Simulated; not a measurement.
**CaMg: density, localisation and related maps**

```
Ca Mg
1.0
     0.00000    3.85824    0.00000
     0.00000    0.00000    3.85824
     3.85824    0.00000    0.00000
Ca Mg
1 1
Direct
  0.00000 0.00000 0.01298
  0.50000 0.50000 0.47859
```

Space group P4mm; a structure from a database of computed crystals, not necessarily the ambient phase; changed on purpose from its base cell (mode 4 frozen in at -0.084 Å, equal normal strain along x, y and z -0.0167); not relaxed (largest force 0.4 eV/Å).

Level of theory: DFT PBEsol, scalar-relativistic, plane waves, PAW.

The density is the valence pseudo-density of a PAW calculation; it isn't the true density close to the nuclei.

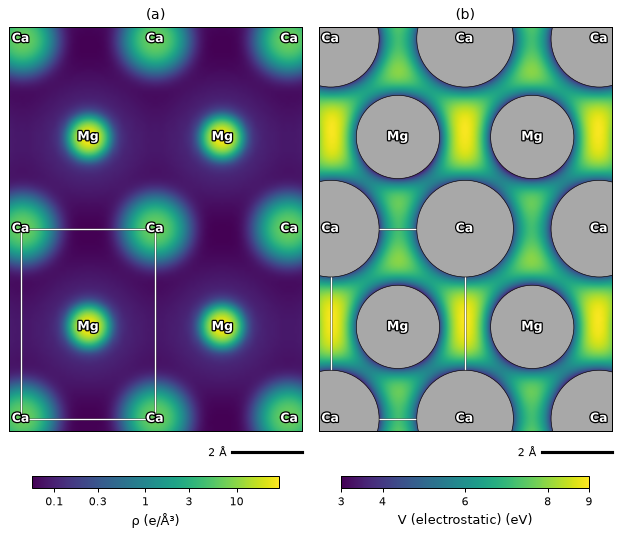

Figure 1. (a) valence electron density; (b) electrostatic potential energy of an electron on the (011̄) plane of the conventional cell. Grey discs cover the atomic cores in the potential map.

> Describe what can be read from this map.

- Atoms in the plane: Ca and Mg.
- Ca–Mg (3.27 Å): ρ is about 0.09 e/Å³ halfway.
- Ca–Mg (3.42 Å): ρ at the midpoint is about 0.08 e/Å³.
- Between the atoms the lowest density in this plane is 0.06 e/Å³.
- Outside the cores the potential energy rises away from the atoms and is highest about 1.9 Å from the nearest atoms; its zero is arbitrary.

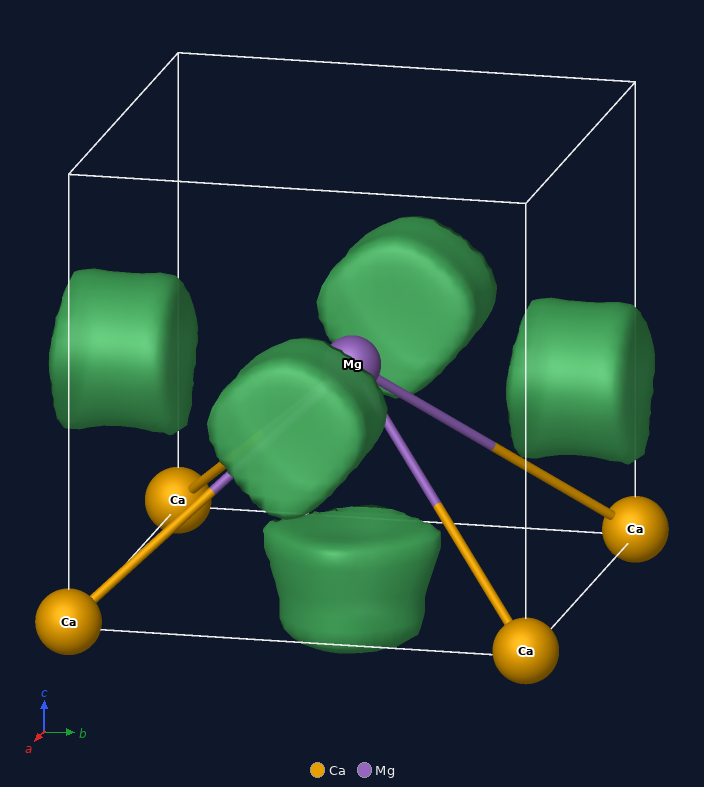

Figure 2. Isosurface of the ELF at 0.65 (green), seen slightly off an axis. Only the valence region is drawn (cores and ρ < 0.01 e/Å³ removed). Sticks mark near contacts.

> Where are the electrons localised?

At this value the surface marks out three pockets between the atoms, centred on no nucleus (multi-centre or interstitial), counted in one cell of 2 atoms. Regions shared between cells count once. Along the contacts the grid gives the following. Ca–Mg (3.27 Å): the ELF is about 0.30 at the midpoint: no shared electron pair shows on this line. Ca–Mg (3.42 Å): the ELF is about 0.30 at the midpoint: no shared electron pair shows on this line.

> Does the calculation give a band gap?

It is gapless in this calculation (a metal or semimetal).

Time and hardware: the PBEsol single point behind this (2 atoms in its input) needed 24 s on one thread of Arm Neoverse V1, with a peak memory of 0.49 GiB. Command: `dft run input.yaml --threads 1 --pin off --max-ram 2048MiB --backend cpu --events-out ev --progress --plain --runs-dir out`. The host was shared with other jobs. The program was a development build.
